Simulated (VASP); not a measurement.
# Ac: convergence with the k-mesh and SCF solver, part 3 of 3

A convergence test on Ac: the k-mesh and SCF solver. The series runs use PBEsol. The start is a computed cell from the Materials Project.

VASP 6.6.1; PBEsol; plane waves and PAW (Ac).

Still holding for the runs below: This run has no spin polarisation. Its electron count is odd, so without a moment it is a metal by construction. The k-mesh is coarse for a metal.

So far. Step 15 (SCF solver: ALGO = Damped): Against the first of the series the energy moves by +0.01 meV an atom and the pressure by -0.01 GPa, after 55 cycles in 18 s. Step 16 (SCF solver: AMIX = 0.1, BMIX = 0.01): Against the first of the series the energy stays within 0.01 meV an atom; the pressure moves by -0.01 GPa, after 13 cycles in 6.4 s.

## (17) SCF solver: AMIX = 0.8 (continued)

OUTCAR, selected parts (step 17):

```text
  Total       -0.5757651     -0.5757651     -0.5757651     -0.0000000      0.0000000      0.0000000
  in kB      -19.9644645    -19.9644645    -19.9644645     -0.0000000      0.0000000      0.0000000
  external PRESSURE =     -19.9644645 kB  Pullay stress =       0.0000000 kB

  FREE ENERGIE OF THE ION-ELECTRON SYSTEM (eV)
  ---------------------------------------------------
  free  energy   TOTEN  =        -4.4898042961 eV

  energy  without entropy=       -4.4763838821  energy(sigma->0) =       -4.48309409

[... 3 parts as in an earlier step ...]

[... 1 further part left out ...]
[key lines of the parts left out:]
E-fermi :   5.7713
```

Against the first of the series the energy stays within 0.01 meV an atom; the pressure moves by -0.01 GPa, after 12 cycles in 6 s.

## (18) SCF solver: IMIX = 1, AMIX = 0.2

The input, INCAR:

```
SYSTEM = Ac
PREC = Accurate
ENCUT = 400
EDIFF = 1E-06
NELM = 100
ISMEAR = -1
SIGMA = 0.05
LREAL = .FALSE.
ALGO = Normal
GGA = PS
NBANDS = 11
LASPH = .TRUE.
LORBIT = 11
LWAVE = .FALSE.
LCHARG = .FALSE.
KPAR = 2
ISIF = 2
IMIX = 1
AMIX = 0.2
```

The input, POSCAR:

```
Ac
1.0
    0.0000000000      2.8481055921      2.8481055921
    2.8481055921      0.0000000000      2.8481055921
    2.8481055921      2.8481055921      0.0000000000
Ac
1
Direct
    0.0000000000      0.0000000000      0.0000000000
```

The input, KPOINTS:

```
Automatic mesh
0
Gamma
6 6 6
0 0 0
```

Potentials, in the order of the species: Ac (PBE family, release 64).

Command:

```
$ mpirun -np 2 vasp_std
```

Log:

```text
[... set-up lines as in an earlier step ...]
 entering main loop
       N       E                     dE             d eps       ncg     rms          rms(c)
[... 5 cycles as in an earlier step ...]
DAV:   6    -0.450612651107E+01    0.87302E-02   -0.79952E-03   578   0.577E-01    0.565E+00
DAV:   7    -0.450046151031E+01    0.56650E-02   -0.30861E-03   565   0.334E-01    0.452E+00
DAV:   8    -0.449676433616E+01    0.36972E-02   -0.12361E-03   583   0.214E-01    0.362E+00
DAV:   9    -0.449434538215E+01    0.24190E-02   -0.74242E-04   572   0.165E-01    0.290E+00
[...]
DAV:  25    -0.448980718605E+01    0.20836E-05   -0.46147E-07   285   0.541E-03    0.870E-02
DAV:  26    -0.448980590544E+01    0.12806E-05   -0.37018E-07   249   0.541E-03    0.700E-02
DAV:  27    -0.448980513428E+01    0.77116E-06   -0.33762E-07   230   0.542E-03
   1 F= -.44898051E+01 E0= -.44830978E+01  d E =-.134147E-01
```

Wall time 11 s (2 MPI ranks of Intel Xeon Platinum 8488C (Sapphire Rapids), shared host); peak memory 0.29 GiB.

OUTCAR, selected parts (step 18):

```text
  Total       -0.5892293     -0.5892293     -0.5892293      0.0000000     -0.0000000      0.0000000
  in kB      -20.4313306    -20.4313306    -20.4313306      0.0000000     -0.0000000      0.0000000
  external PRESSURE =     -20.4313306 kB  Pullay stress =       0.0000000 kB

 POSITION                                       TOTAL-FORCE (eV/Angst)
 -----------------------------------------------------------------------------------
      0.00000      0.00000      0.00000         0.000000     -0.000000      0.000000
 -----------------------------------------------------------------------------------
    total drift:                                0.000000     -0.000000      0.000000

  FREE ENERGIE OF THE ION-ELECTRON SYSTEM (eV)
  ---------------------------------------------------
  free  energy   TOTEN  =        -4.4898051343 eV

  energy  without entropy=       -4.4763903868  energy(sigma->0) =       -4.48309776

[... 2 parts as in an earlier step ...]

[... 1 further part left out ...]
[key lines of the parts left out:]
E-fermi :   5.7712
```

Against the first of the series the energy stays within 0.01 meV an atom; the pressure moves by -0.06 GPa, after 27 cycles in 11 s.

## (19) The SCF solver series as a table

This step: convergence of PBEsol results with the solver; plane waves and PAW (VASP 6.6.1).

Derived from the runs above.

Differences are taken from the run with ALGO = Normal. Results of the series, by row:

```csv
setting,status,energy less the reference (meV/atom),pressure (GPa),SCF cycles,wall time (s)
ALGO = Normal,converged,0,-1.984,11,5.4
ALGO = Fast,converged,-8.40e-4,-2.026,28,12.2
ALGO = VeryFast,converged,0.00411,-1.994,43,15.8
ALGO = All,converged,-4.80e-4,-1.993,17,9.8
ALGO = Damped,converged,0.00587,-1.997,55,17.6
"AMIX = 0.1, BMIX = 0.01",converged,-3.00e-4,-1.997,13,6.4
AMIX = 0.8,converged,5.30e-4,-1.996,12,6
"IMIX = 1, AMIX = 0.2",converged,-0.00314,-2.043,27,11
```

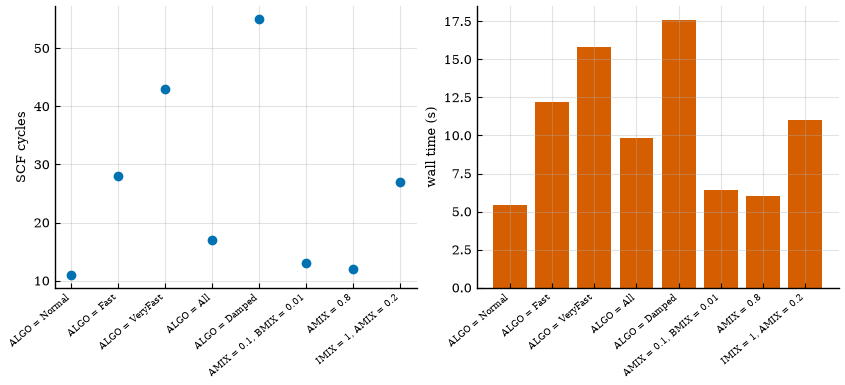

The SCF cycles and the wall time by setting.

## (20) What came out

* k-mesh from which the energy stays within 10 meV/atom of the reference: 8 8 8
* k-mesh from which the energy stays within 1 meV/atom of the reference: none before the reference itself
* k-mesh from which the pressure stays within 0.2 GPa of the reference: 6 6 6
* spread of the pressure over the k-mesh: 11.3 GPa
* spread of the energy over the k-mesh: 1706 meV/atom
* fewest SCF cycles: ALGO = Normal (11)
* most SCF cycles among converged runs: ALGO = Damped (55)
* spread of the pressure over the SCF solver: 0.0592 GPa
* spread of the energy over the SCF solver: 0.00901 meV/atom

**Reading.** No run before the reference (12 12 12) settles within 1 meV an atom of it; the nearest step is off by +1.9 meV an atom, +0.09 GPa. The pressure holds within 0.2 GPa from 6 6 6 on. The energy swings above and below the reference, since the sum over k-points is not variational. A metal's Fermi surface slows this convergence. All SCF solvers that converged agree within 0.05 meV an atom. No setting beats the 5.4 s of ALGO = Normal by a fifth or more; the slowest converged run is ALGO = Damped, at 18 s. On a shared host such times are rough. Yet the pressure of IMIX = 1, AMIX = 0.2 is -0.06 GPa off: EDIFF tests the energy, which is second order in the error of the density, while the stress is first order. Differences are taken from the run with 12 12 12, which is itself not the exact limit. Forces vanish by symmetry in this cell, so the series can't test them. The runs at 2 2 2; 3 3 3; 4 4 4; 5 5 5 are over 30 meV an atom or 2 GPa off and describe the material poorly.

[Lines on the potential files, build, host, timing and source positions are cut from VASP's logs without a mark.]

[Logs are printed without paths, hosts, clocks, repeated set-up lines and the standing remarks that a program may print on its own settings, such as how far it seeks lower states.]

[Hosts, paths, dates, database ids (printed as entryN), source tags and the programs' standing remarks are cut or masked in the printed files.]

[A measured line is paired with the nearest computed mode of its activity, which favours agreement.]

[In band tables of VASP the shares of atoms and orbitals are scaled to a sum of 1 inside the atoms' spheres.]
